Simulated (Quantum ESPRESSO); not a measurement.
# NaI (Fm-3m): phonons against volume

Wanted: mode Grüneisen parameters of NaI and a free-energy fit over volumes.

What experiment has found for this phase:
- volume expansion coefficient 135 1e-6/K near room temperature (given in “Descriptors for thermal expansion in solids”, 2017, arXiv:1701.03966)

Main program and level: Quantum ESPRESSO 7.5; DFT PBE, scalar-relativistic, plane waves, GBRV ultrasoft pseudopotentials.

## Step 1: The starting structure

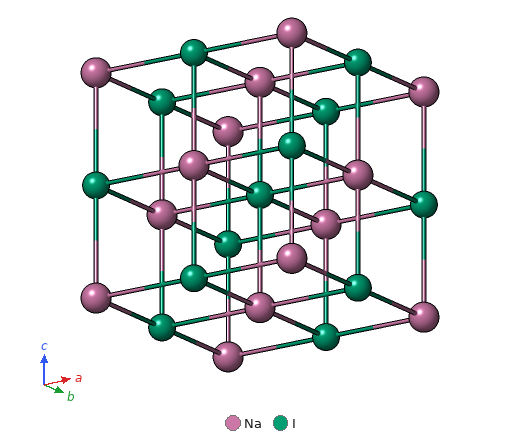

The cell as given, from a free direction (sodium pink, iodine teal). This picture shows the conventional cell, with its axes. Some periodic images of atoms are drawn too.

## Step 2: Probe on a coarse mesh

A cheap single point shows whether the cell is a metal or an insulator and how far it is from rest; that sets the k-mesh and the occupations of what follows.

probe.in

```
&control
   calculation = 'scf'
   prefix = 'x'
   outdir = './tmp'
   pseudo_dir = './pseudo'
   tprnfor = .true.
   tstress = .true.
   verbosity = 'high'
/
&system
   ibrav = 0
   nat = 2
   ntyp = 2
   ecutwfc = 45.0
   ecutrho = 270.0
   occupations = 'smearing'
   smearing = 'gaussian'
   degauss = 0.01
/
&electrons
   conv_thr = 1.0d-07
   mixing_beta = 0.7
   electron_maxstep = 100
/
ATOMIC_SPECIES
 Na     22.9898  Na.upf
 I     126.9045  I.upf
CELL_PARAMETERS angstrom
     0.000000000    3.236400000    3.236400000
     3.236400000    0.000000000    3.236400000
     3.236400000    3.236400000    0.000000000
ATOMIC_POSITIONS crystal
 Na     0.000000000   0.000000000   0.000000000
 I      0.500000000   0.500000000   0.500000000
K_POINTS automatic
 6 6 6 0 0 0
```

The run is started by

```bash
$ OMP_NUM_THREADS=1 mpirun -n 4 pw.x -nk 4 -in probe.in > probe.out
```

The log of the run:

```text
Program PWSCF v.7.5

     This program is part of the open-source Quantum ESPRESSO suite
     for quantum simulation of materials; please cite
         "P. Giannozzi et al., J. Phys.:Condens. Matter 21 395502 (2009);
         "P. Giannozzi et al., J. Phys.:Condens. Matter 29 465901 (2017);
         "P. Giannozzi et al., J. Chem. Phys. 152 154105 (2020);
     in publications or presentations arising from this work. More details at

     Message from routine setup:
     using ibrav=0 with symmetry is DISCOURAGED, use correct ibrav instead

     G-vector sticks info
     --------------------
     sticks:   dense  smooth     PW     G-vecs:    dense   smooth      PW
     Sum        1393     925    283                34327    18643    3119

     Using Slab Decomposition

     bravais-lattice index     =            0
     lattice parameter (alat)  =       8.6492  a.u.
     unit-cell volume          =     457.5233 (a.u.)^3
     number of atoms/cell      =            2
     number of atomic types    =            2
     number of electrons       =        16.00
     number of Kohn-Sham states=           12
     kinetic-energy cutoff     =      45.0000  Ry
     charge density cutoff     =     270.0000  Ry
     scf convergence threshold =      1.0E-07
     mixing beta               =       0.7000
     number of iterations used =            8  plain     mixing
     Exchange-correlation= SLA  PW   PBE  PBE
                           (   1   4   3   4   0   0   0)

     celldm(1)=   8.649202  celldm(2)=   0.000000  celldm(3)=   0.000000
     celldm(4)=   0.000000  celldm(5)=   0.000000  celldm(6)=   0.000000

     crystal axes: (cart. coord. in units of alat)
               a(1) = (   0.000000   0.707107   0.707107 )
               a(2) = (   0.707107   0.000000   0.707107 )
               a(3) = (   0.707107   0.707107   0.000000 )

     reciprocal axes: (cart. coord. in units 2 pi/alat)
               b(1) = ( -0.707107  0.707107  0.707107 )
               b(2) = (  0.707107 -0.707107  0.707107 )
               b(3) = (  0.707107  0.707107 -0.707107 )

     PseudoPot. # 1 for Na read from file:
     ./pseudo/Na.upf
     Pseudo is Ultrasoft, Zval =  9.0
     Using radial grid of  819 points,  5 beta functions with:
                l(1) =   0
                l(2) =   0
                l(3) =   1
                l(4) =   1
                l(5) =   2
     Q(r) pseudized with  8 coefficients,  rinner =    1.250   1.250   1.250
                                                       1.250   1.250

     PseudoPot. # 2 for I  read from file:
     ./pseudo/I.upf
     Pseudo is Ultrasoft + core correction, Zval =  7.0
     Using radial grid of  893 points,  6 beta functions with:
                l(1) =   0
                l(2) =   0
                l(3) =   1
                l(4) =   1
                l(5) =   2
                l(6) =   2
     Q(r) pseudized with  8 coefficients,  rinner =    1.500   1.500   1.500
                                                       1.500   1.500

     atomic species   valence    mass     pseudopotential
     Na                9.00    22.98980     Na( 1.00)
     I                 7.00   126.90450     I ( 1.00)

     48 Sym. Ops., with inversion, found

                                    s                        frac. trans.

      isym =  1     identity

 cryst.   s( 1) = (     1          0          0      )
                  (     0          1          0      )
                  (     0          0          1      )

 cart.    s( 1) = (  1.0000000 -0.0000000  0.0000000 )
                  ( -0.0000000  1.0000000  0.0000000 )
                  ( -0.0000000  0.0000000  1.0000000 )

      isym =  2     180 deg rotation - cart. axis [0,0,1]

 cryst.   s( 2) = (     0          1         -1      )
                  (     1          0         -1      )
                  (     0          0         -1      )

 cart.    s( 2) = ( -1.0000000  0.0000000  0.0000000 )
                  (  0.0000000 -1.0000000  0.0000000 )
                  (  0.0000000 -0.0000000  1.0000000 )

      isym =  3     180 deg rotation - cart. axis [0,1,0]

 cryst.   s( 3) = (     0         -1          1      )
                  (     0         -1          0      )
                  (     1         -1          0      )

 cart.    s( 3) = ( -1.0000000 -0.0000000 -0.0000000 )
                  (  0.0000000  1.0000000 -0.0000000 )
                  (  0.0000000  0.0000000 -1.0000000 )

      isym =  4     180 deg rotation - cart. axis [1,0,0]

 cryst.   s( 4) = (    -1          0          0      )
                  (    -1          0          1      )
                  (    -1          1          0      )

 cart.    s( 4) = (  1.0000000  0.0000000 -0.0000000 )
                  ( -0.0000000 -1.0000000 -0.0000000 )
                  ( -0.0000000 -0.0000000 -1.0000000 )

      isym =  5     180 deg rotation - cart. axis [1,1,0]

 cryst.   s( 5) = (    -1          0          1      )
[...]
cart.    s( 5) = ( -0.0000000  1.0000000 -0.0000000 )
[...]
isym =  6     180 deg rotation - cart. axis [1,-1,0]

 cryst.   s( 6) = (     0         -1          0      )
[...]
cart.    s( 6) = (  0.0000000 -1.0000000 -0.0000000 )
[...]
isym =  7      90 deg rotation - cart. axis [0,0,-1]

 cryst.   s( 7) = (     0          1          0      )
[...]
cart.    s( 7) = (  0.0000000  1.0000000  0.0000000 )
[...]
isym =  8      90 deg rotation - cart. axis [0,0,1]

 cryst.   s( 8) = (     1          0         -1      )
[...]
cart.    s( 8) = ( -0.0000000 -1.0000000  0.0000000 )
[...]
isym =  9     180 deg rotation - cart. axis [1,0,1]

 cryst.   s( 9) = (    -1          1          0      )
[...]
cart.    s( 9) = (  0.0000000  0.0000000  1.0000000 )
[...]
isym = 10     180 deg rotation - cart. axis [-1,0,1]

 cryst.   s(10) = (     0          0         -1      )
[...]
cart.    s(10) = ( -0.0000000  0.0000000 -1.0000000 )
[...]
isym = 11      90 deg rotation - cart. axis [0,1,0]

 cryst.   s(11) = (     0          0          1      )
[...]
cart.    s(11) = ( -0.0000000 -0.0000000  1.0000000 )
[...]
isym = 12      90 deg rotation - cart. axis [0,-1,0]

 cryst.   s(12) = (     1         -1          0      )
[...]
cart.    s(12) = (  0.0000000 -0.0000000 -1.0000000 )
[...]
6.8331   9.1989   9.1989  10.4753

     occupation numbers
     1.0000   1.0000   1.0000   1.0000   1.0000   1.0000   1.0000   1.0000
     0.0000   0.0000   0.0000   0.0000

          k = 0.2357 0.0000-0.0000 (  2333 PWs)   bands (ev):

   -48.7948 -20.7116 -20.7109 -20.7109  -9.1846   1.0107   1.5258   1.5258
     6.4726   8.6853   9.7995  10.3088

     occupation numbers
     1.0000   1.0000   1.0000   1.0000   1.0000   1.0000   1.0000   1.0000
     0.0000   0.0000   0.0000   0.0000

          k = 0.3536 0.1179-0.1179 (  2337 PWs)   bands (ev):

   -48.7948 -20.7135 -20.7111 -20.7110  -9.0585   0.2655   1.3259   1.3630
     7.2265   8.5455   9.0222  10.3080

     occupation numbers
     1.0000   1.0000   1.0000   1.0000   1.0000   1.0000   1.0000   1.0000
     0.0000   0.0000   0.0000   0.0000

          k =-0.2357-0.4714 0.4714 (  2342 PWs)   bands (ev):

   -48.7948 -20.7150 -20.7115 -20.7111  -8.9502  -0.2432   1.0696   1.3285
     7.3977   8.4399   9.7855  10.0271

     occupation numbers
     1.0000   1.0000   1.0000   1.0000   1.0000   1.0000   1.0000   1.0000
     0.0000   0.0000   0.0000   0.0000

          k =-0.1179-0.3536 0.3536 (  2347 PWs)   bands (ev):

   -48.7948 -20.7147 -20.7117 -20.7108  -8.9762  -0.1218   0.9958   1.4507
     7.5775   8.5807   9.6504   9.7586

     occupation numbers
     1.0000   1.0000   1.0000   1.0000   1.0000   1.0000   1.0000   1.0000
     0.0000   0.0000   0.0000   0.0000

          k = 0.0000-0.2357 0.2357 (  2325 PWs)   bands (ev):

[...]
occupation numbers
[...]
k = 0.4714 0.0000-0.0000 (  2357 PWs)   bands (ev):

[...]
occupation numbers
[...]
k =-0.1179-0.5893 0.5893 (  2330 PWs)   bands (ev):

[...]
occupation numbers
[...]
k =-0.0000-0.4714 0.4714 (  2315 PWs)   bands (ev):

[...]
occupation numbers
[...]
k =-0.7071 0.0000 0.0000 (  2346 PWs)   bands (ev):

   -48.7947 -20.7144 -20.7121 -20.7121  -8.8917  -0.1646   0.9937   0.9937
     6.2327   7.2984  11.6134  13.0539

     occupation numbers
     1.0000   1.0000   1.0000   1.0000   1.0000   1.0000   1.0000   1.0000
     0.0000   0.0000   0.0000   0.0000

          k =-0.2357-0.4714 0.7071 (  2336 PWs)   bands (ev):

   -48.7948 -20.7140 -20.7122 -20.7113  -8.9574   0.0570   0.8240   1.2295
     7.6587   8.4884   8.7429  10.7742

     occupation numbers
     1.0000   1.0000   1.0000   1.0000   1.0000   1.0000   1.0000   1.0000
     0.0000   0.0000   0.0000   0.0000

          k =-0.1179-0.3536 0.5893 (  2328 PWs)   bands (ev):

   -48.7948 -20.7142 -20.7126 -20.7116  -8.9051   0.0208   0.5668   1.0919
     7.7617   8.3898   9.6244  10.2623

     occupation numbers
     1.0000   1.0000   1.0000   1.0000   1.0000   1.0000   1.0000   1.0000
     0.0000   0.0000   0.0000   0.0000

          k =-0.7071 0.2357 0.0000 (  2326 PWs)   bands (ev):

   -48.7947 -20.7138 -20.7127 -20.7122  -8.8854   0.0690   0.6336   0.8505
     7.0961   8.2472  10.3183  10.3796

     occupation numbers
     1.0000   1.0000   1.0000   1.0000   1.0000   1.0000   1.0000   1.0000
     0.0000   0.0000   0.0000   0.0000

     the Fermi energy is     2.3076 ev

!    total energy              =    -161.18442733 Ry
     estimated scf accuracy    <       0.00000005 Ry
     smearing contrib. (-TS)   =      -0.00000000 Ry
     internal energy E=F+TS    =    -161.18442733 Ry

     The total energy is F=E-TS. E is the sum of the following terms:
     one-electron contribution =     -85.39180260 Ry
     hartree contribution      =      46.98773760 Ry
     xc contribution           =     -62.82702280 Ry
     ewald contribution        =     -59.95333953 Ry

     convergence has been achieved in   6 iterations

     Forces acting on atoms (cartesian axes, Ry/au):

     atom    1 type  1   force =    -0.00000000    0.00000000   -0.00000000
     atom    2 type  2   force =     0.00000000   -0.00000000    0.00000000
     The non-local contrib.  to forces
     atom    1 type  1   force =     0.00000000    0.00000000    0.00000000
     atom    2 type  2   force =     0.00000000   -0.00000000   -0.00000000
     The ionic contribution  to forces
     atom    1 type  1   force =    -0.00000000   -0.00000000   -0.00000000
     atom    2 type  2   force =    -0.00000000    0.00000000   -0.00000000
     The local contribution  to forces
     atom    1 type  1   force =    -0.00000000   -0.00000000   -0.00000000
     atom    2 type  2   force =    -0.00000000    0.00000000    0.00000000
     The core correction contribution to forces
     atom    1 type  1   force =     0.00000000    0.00000000    0.00000000
     atom    2 type  2   force =    -0.00000000    0.00000000   -0.00000000
     The Hubbard contrib.    to forces
     atom    1 type  1   force =     0.00000000    0.00000000    0.00000000
     atom    2 type  2   force =     0.00000000    0.00000000    0.00000000
     The SCF correction term to forces
     atom    1 type  1   force =     0.00000000   -0.00000000    0.00000000
     atom    2 type  2   force =    -0.00000000    0.00000000   -0.00000000

     Total force =     0.000000     Total SCF correction =     0.000000

     Computing stress (Cartesian axis) and pressure

          total   stress  (Ry/bohr**3)                   (kbar)     P=        4.54
   0.00003090   0.00000000  -0.00000000            4.54        0.00       -0.00
  -0.00000000   0.00003090   0.00000000           -0.00        4.54        0.00
   0.00000000  -0.00000000   0.00003090            0.00       -0.00        4.54

     kinetic stress (kbar)   5046.27      0.00      0.00
                                0.00   5046.27      0.00
                                0.00      0.00   5046.27

     local   stress (kbar)   8874.30      0.00     -0.00
                                0.00   8874.30      0.00
                               -0.00      0.00   8874.30

     nonloc. stress (kbar) -10212.90     -0.00     -0.00
                               -0.00 -10212.90     -0.00
                               -0.00     -0.00 -10212.90

     hartree stress (kbar)   5035.91      0.00      0.00
                                0.00   5035.91     -0.00
                                0.00     -0.00   5035.91

     exc-cor stress (kbar)  11624.82     -0.00      0.00
                               -0.00  11624.82      0.00
                                0.00      0.00  11624.82

     corecor stress (kbar) -13938.35     -0.00     -0.00
                               -0.00 -13938.35     -0.00
                               -0.00     -0.00 -13938.35

     ewald   stress (kbar)  -6425.50      0.00     -0.00
                                0.00  -6425.50      0.00
                               -0.00      0.00  -6425.50

     hubbard stress (kbar)      0.00      0.00      0.00
                                0.00      0.00      0.00
                                0.00      0.00      0.00

     DFT-D   stress (kbar)      0.00      0.00      0.00
[...]
XDM     stress (kbar)      0.00      0.00      0.00
[...]
dft-nl  stress (kbar)      0.00      0.00      0.00
                                0.00      0.00      0.00
                                0.00      0.00      0.00

     TS-vdW  stress (kbar)      0.00      0.00      0.00
                                0.00      0.00      0.00
                                0.00      0.00      0.00

     MDB     stress (kbar)      0.00      0.00      0.00
                                0.00      0.00      0.00
                                0.00      0.00      0.00

     3D-RISM stress (kbar)      0.00      0.00      0.00
                                0.00      0.00      0.00
                                0.00      0.00      0.00

     Writing all to output data dir ./tmp/x.save/ :
     XML data file, charge density, pseudopotentials, collected wavefunctions

   JOB DONE.
```

Wall time 6.7 s (4 MPI ranks of Intel Xeon Platinum 8375C at 2.90GHz (Ice Lake), shared host); 26 s of CPU time.

Numbers from this step:

```yaml
volume_per_atom: 33.90 Å³
pressure: 0.454 GPa
gap_on_the_k_mesh: 3.640 eV
```

The start is under 0.45 GPa at this level and looks like an insulator or semiconductor on this mesh.

(Continued in part 2 of 8.)

[Logs are printed without paths, hosts, clocks, repeated set-up lines and the standing remarks that a program may print on its own settings, such as how far it seeks lower states.]

[Hosts, paths, dates, database ids (printed as entryN), source tags and the programs' standing remarks are cut or masked in the printed files.]

[A step with changed settings may run another functional than the one named; its input shows which.]

[Pressures of single members of a volume series are the stress at the run's cutoff; with an incomplete basis they can lie off −dE/dV of the same runs, and they are not shown converged.]
